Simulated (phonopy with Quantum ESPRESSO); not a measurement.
# MgB₂: zone-centre modes as displacements

MgB₂ in the hexagonal space group P6/mmm; a = 3.038 Å and c = 3.457 Å. The arrows show how the atoms move in one of the vibrations at the zone centre; half a period later all arrows turn round. Modes computed with LDA in Quantum ESPRESSO and phonopy by finite displacements in a 1 × 1 × 1 supercell (15 × 15 × 12 k-points for the unit cell).

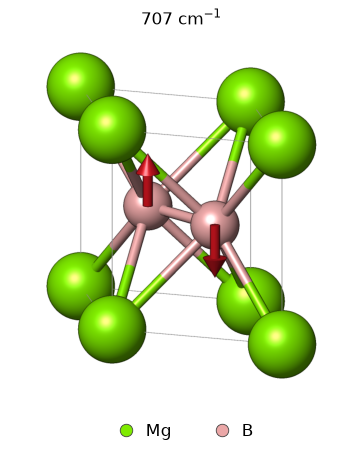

The mode at 707 cm⁻¹: only B atoms move.

Cost of the run (Quantum ESPRESSO, forces on displaced supercells, LDA, MgB2, 3 atoms, k-mesh 15×15×12, supercell 1×1×1): 65 s of wall time on 4 threads of Intel Xeon at 2.70GHz, shared host.

[This study's Quantum ESPRESSO runs used version 7.5.]
